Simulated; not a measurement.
**AlN: field-gradient calculation**

- system: AlN (I4/mmm, 2 atoms in the cell)
- method: DFT, PBE, PAW with the program's default frozen-core files, scalar-relativistic, no spin polarisation

The structure derives from an entry of the Crystallography Open Database. It belongs to a series of runs on one base structure; here: equal xx and yy strain of +2 %, PAW files. Figures and captions count atoms from 1; the log counts them from 0 in places.

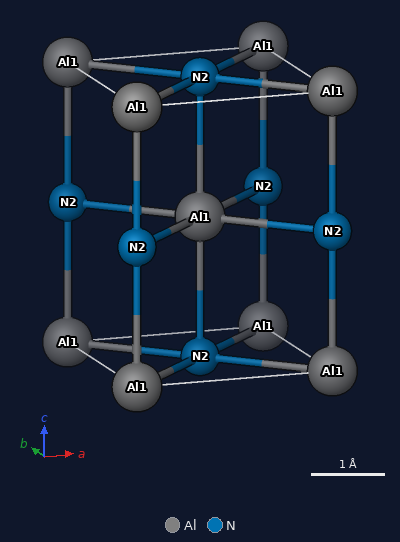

The input geometry (ball-and-stick view of the cell 2 times as large as that of the calculation, set on its symmetry axes, seen slightly off an axis; atoms are numbered from 1 in the order of the input).

## The input
```yaml
crystal:
  lattice:
    - [0.0, 2.01756, 1.978]
    - [2.01756, 0.0, 1.978]
    - [2.01756, 2.01756, 0.0]
  atoms:
    - { symbol: Al, position: [0.0, 0.0, 0.0] }
    - { symbol: "N", position: [0.5, 0.5, 0.5] }
kpoints:
  mp_grid: { grid: [10, 10, 10] }
scf:
  occupations: { method: fermi_dirac, width: 0.02 }
hamiltonian:
  xc: pbe
  pseudopotentials: { kind: paw }
output:
  forces: true
  stress: true
  eigenvalues: true
  efg: { contact_densities: true }
```

Run as:
```bash
dft run input.yaml --threads 1 --pin off --max-ram 3072MiB --backend cpu --events-out ev --progress --plain --runs-dir out
```

## What the program printed
```
Engine: dft, x86_64-unknown-linux-gnu
Pseudopotentials: kind: paw
Pseudopotential: Al, paw, valence charge 3, recommended cutoff 420 eV (normal), Al.paw
Pseudopotential: N, paw, valence charge 5, recommended cutoff 420 eV (normal), N.paw
Functional definition: PBE
  parameter kappa = 0.804
  parameter beta = 0.06672455060314922
  exchange = pbe_x(kappa = kappa, mu = beta*pi^2/3)
  correlation = pbe_c(beta = beta)
Crystal: 2 atoms, lattice volume = 16.103 Å³
Basis set: ecut = 420 eV, 331 PW (Γ), exchange–correlation on 40×40×40 points (8 copies of the dense FFT grid, shifted against one another)
Bands: 8, of which v1, the nominal top of the filled ones, is band 4 counted from 1 (3 counted from 0)
Symmetry: 16 space group operations
Space group: I4/mmm (ITA 139), of the structure as read, at distance tolerance 2.5e-5 Å
k-points: 102 of 1000
Non-local potential: Al, projectors of the file, l = 0: 2, l = 1: 2, l = 2: 1
Non-local potential: N, projectors of the file, l = 0: 2, l = 1: 2, l = 2: 1
PAW form: soft (Blöchl's): semilocal exchange-correlation on the pseudo side does not see the compensation charge
PAW one-centre angular grid: Al, 110 points (default); XC on 64 Gauss nodes
PAW one-centre angular grid: N, 110 points (default); XC on 64 Gauss nodes
Initial density: superposition of atomic densities (neutral atoms: chi_scale 0, normalization atom), corrected by the library's trained network
Initial wavefunctions: pseudopotential atomic-orbital guess
Functional: x = pbe(κ = 0.804, μ = 0.2195149727645171), c = pbe(β = 0.06672455060314922)
SCF iter   1: F=—  HF=-923.883139 eV  |F-HF|=—  |Δ(HF+E_count)|=         —  Δρ=1.51e-3  dr2=1.68e-4  ethr=1.77e-3  ⟨swp⟩=4.7  Hψ=5665  notcnv=0
preconditioner: auto → none  [insulator: Δε(μ)=4.707 eV  Ē_g=17.140 eV  σ=0.020 eV  W_gap=1.00  n_scr=0 (ndim 8)  ℏωp=26.2 eV  f_vac=0.000  D(μ)=0.00/eV (n_scr^D=0)  ε∞_Penn≈3.3]
SCF iter   2: F=—  HF=-923.883189 eV  |F-HF|=—  |Δ(HF+E_count)|=   5.06e-5  Δρ=7.87e-4  dr2=2.89e-5  ethr=2.10e-6  ⟨swp⟩=2.4  Hψ=2251  notcnv=0
SCF iter   3: F=—  HF=-923.883246 eV  |F-HF|=—  |Δ(HF+E_count)|=   5.69e-5  Δρ=3.10e-4  dr2=4.33e-6  ethr=3.61e-7  ⟨swp⟩=2.1  Hψ=1134  notcnv=0
iter 4 did not close the SCF: its close was put off for the readings that it lacked (scf_convergence_deferred on its scf_iter line)
SCF iter   4: F=-923.883258 eV  HF=-923.883257 eV  |F-HF|=4.63e-9  |Δ(HF+E_count)|=   1.13e-5  Δρ=1.47e-5  dr2=1.38e-8  ethr=5.41e-8  ⟨swp⟩=2.0  Hψ=1223  notcnv=0
iter 5 did not close the SCF: its close was put off for the readings that it lacked (scf_convergence_deferred on its scf_iter line)
SCF iter   5: F=-923.883258 eV  HF=-923.883258 eV  |F-HF|=5.93e-10  |Δ(HF+E_count)|=   9.09e-9  Δρ=3.09e-6  dr2=4.98e-10  ethr=1.73e-10  ⟨swp⟩=2.6  Hψ=1252  notcnv=0
SCF iter   6: F=-923.883258 eV  HF=-923.883258 eV  |F-HF|=1.25e-12  |Δ(HF+E_count)|=  6.94e-10  Δρ=2.69e-7  dr2=5.40e-12  ethr=6.23e-12  ⟨swp⟩=1.2  Hψ=2821  notcnv=0
SCF 1 converged in 6 iterations: F = -923.883258 eV  dr2 = 5.40e-12
  greatest PAW one-centre occupation: 0.787 electrons in one spin orbital (limit 2), on the N atom at site 1 (counted from 0), in its partial waves of l = 0
SCF converged after 6 iterations
Free energy (F): -923.883258 eV
Harris-Foulkes:  -923.883258 eV  (|F-HF|=1.25e-12)
Internal energy: -923.883258 eV  (E = F + TS)
E sigma→0 (E₀):  -923.883258 eV
Fermi energy:    14.013992 eV
--- Per-component energies (eV) ---
  E_band       = 41.074515
  E_kinetic    = 164.396884
  E_local      = -166.743423  (includes V_loc(G=0)·N_el)
  E_nonlocal   = 54.487410
  E_hartree    = 61.278472
  E_xc         = -103.600898
  E_vxc        = -110.444816  (∫ρ·V_xc dr)
  E_paw        = -595.037605  (= ΣΔE_a)
  E_vpaw       = -23.178606  (= ΣTr[D̂ρ^β])
  E_aug_tail   = 0.000097  (compensation charges beyond the density's cutoff)
  E_ewald      = -338.664195
  E_smearing   = -0.000000  (= −TS)
  E_closure    = -0.000000  (closes the sum)
  Σ components = -923.883258   (vs F -923.883258, Δ=0.00e0)
--- Forces (eV/Å), atoms counted from 1 ---
  atom   1  Al     0.00000000     0.00000000    -0.00000000
  atom   2  N      0.00000000     0.00000000     0.00000000
  max |Σ_I F_I| component: 1.73e-29 eV/Å
--- Stress (GPa, compression-positive) ---
       10.621957       0.000000      -0.000000
        0.000000      10.621957      -0.000000
       -0.000000      -0.000000      17.502667
  P = ⅓ Tr σ = 12.9155 GPa (129.155 kbar)
--- PAW observables at the nuclei: V_zz in 10²¹ V/m², potentials from the cell's mean, atoms counted from 1 ---
  atom   1  Al V_zz =    -0.740882   η = 0.0000   by run symmetry: allowed
            electrostatic potential = -1234.561923 V   contact ρ = 10078.923929 e/Å³
  atom   2  N  V_zz =    -0.221743   η = 0.0000   by run symmetry: allowed
            electrostatic potential = -520.858784 V   contact ρ = 1412.377578 e/Å³
--- Band table (eV; the first three rows and the last of 102) ---
  k-point 0: bands = ["-6.1718", "11.5036", "11.6489", "11.6489", "17.6370", "23.7095", "23.7095", "23.9773"]
  k-point 1: bands = ["-5.9618", "10.5750", "11.4397", "11.5091", "18.2469", "22.9171", "24.0170", "24.2102"]
  k-point 2: bands = ["-5.3506", "8.4055", "11.1489", "11.1717", "18.8166", "22.5196", "24.1996", "24.5559"]
  k-point 101: bands = ["-1.6953", "4.1220", "8.6404", "8.6404", "16.3652", "16.7183", "26.1508", "29.1357"]
```

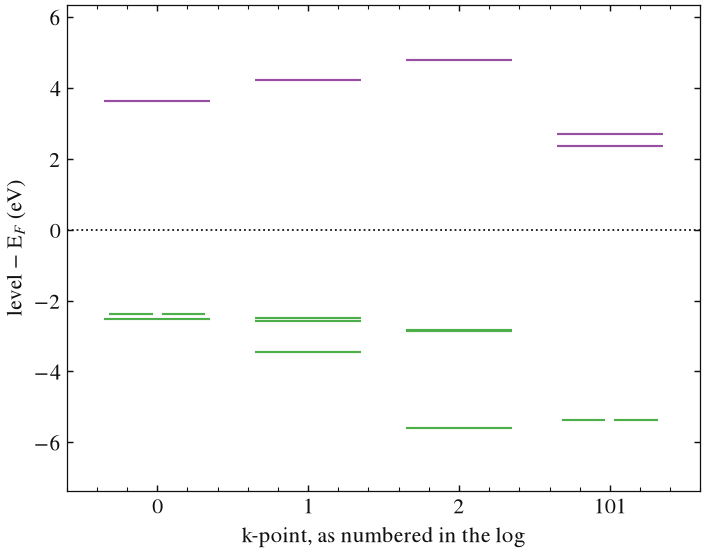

Kohn–Sham levels near the Fermi level (dotted) at the few k-points that the log prints; levels within 0.02 eV of each other stand side by side. Among these points the highest filled and lowest empty levels are 4.72 eV apart, which is the gap on the mesh.

## Summary

- outcome: converged
- space group (tolerance 0.01 Å): I4/mmm (139)
- electrons treated: 8
- free energy: −923.8833 eV
- Fermi energy: 14.014 eV
- gap on the k-point mesh: 4.72 eV
- pressure: 12.92 GPa
- field gradient V_zz (10²¹ V/m²): Al −0.74, N −0.22
- largest force (length of the vector): under 0.001 eV/Å
- hardware: 1 thread of Intel Xeon (Granite Rapids), 64 GiB of memory available, shared host
- wall time: 1.1 s
- peak memory: 0.36 GiB

## Remarks

The cell is under a pressure of 12.9 GPa at this level, so it is not at its equilibrium volume.
